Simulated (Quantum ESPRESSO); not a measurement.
# TiC: electronic free energy of the static lattice less the lowest against volume, fitted and tested on a withheld row

The database entry behind the starting cell differs from later determinations by our own check (0.1 to 0.3 % short, probably kX units), so it need not match the best structure at ambient conditions.

System: TiC, 1 Ti and 1 C in the cell, space group Fm-3m. From the study “TiC (Fm-3m): pressure coefficients of the zone-centre modes”.

Method: DFT PBEsol, scalar-relativistic, plane waves, PseudoDojo norm-conserving pseudopotentials (Quantum ESPRESSO 7.5). Settings shared by all rows: cutoff 92 Ry, 16×16×16 k-mesh, Marzari-Vanderbilt occupations, smearing width 0.02 Ry, SCF threshold 1.00e-12 Ry.

Each row is one run; the cell is scaled evenly and the fractional positions agree within 0.0002.

Results; the value marked ? is withheld (times on 8 MPI ranks of Arm Neoverse V1, shared host):

```csv
volume (Å³/atom),electronic free energy of the static lattice less the lowest (meV/atom),time
9.2728,37.19,18 s
9.3836,?,21 s
9.5009,14.51,16 s
9.6256,6.74,17 s
9.7586,1.77,17 s
9.9008,0.00,17 s
10.055,1.93,16 s
```

**Question.** Fit the rows given and predict the electronic free energy of the static lattice less the lowest at volume = 9.3836 Å³/atom.

**Law.** Energy against volume follows the Birch–Murnaghan form, which is a polynomial in the Eulerian strain: third order, a cubic in t = (V/9.6256)^(−2/3) − 1. In symbols, E = c0 + c1 t + c2 t² + c3 t³, with electronic free energy of the static lattice less the lowest in meV/atom.

**Fit.** Least squares on 6 rows gives c0 = 6.7394, c1 = 721.485, c2 = 19306.9 and c3 = -140.219.

```csv
volume (Å³/atom),t,computed,fit,computed − fit
9.2728,0.025206,37.19,37.190,0.000
9.5009,0.008731,14.51,14.510,0.000
9.6256,0,6.74,6.739,0.001
9.7586,-0.0091068,1.77,1.770,0.000
9.9008,-0.018617,0.00,0.000,0.000
10.055,-0.028677,1.93,1.930,0.000
```

The slope vanishes at t = -0.01868, so the minimum lies at V = 9.6256 × (1 + t)^(−3/2) = 9.902 Å³/atom. There B = V d²E/dV² = (4/9)(1 + t)² (d²E/dt²) / V = 268 GPa.

**Prediction.** At volume = 9.3836 Å³/atom, t = 0.01712, so the law predicts 24.749 meV/atom. The computed value is 24.76 meV/atom, 0.011 above the prediction. The row lies between fitted rows, so this is an interpolation.

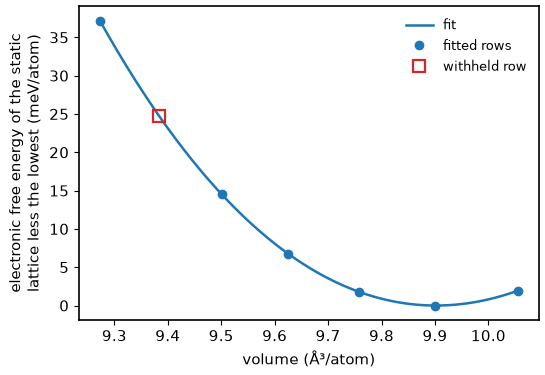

The rows, the fitted law and the withheld row.

[Host names and launcher messages were left out of these logs when they were recorded.]

[Logs are printed without paths, hosts, clocks, repeated set-up lines and the standing remarks that a program may print on its own settings, such as how far it seeks lower states.]

[Hosts, paths, dates, database ids (printed as entryN), source tags and the programs' standing remarks are cut or masked in the printed files.]
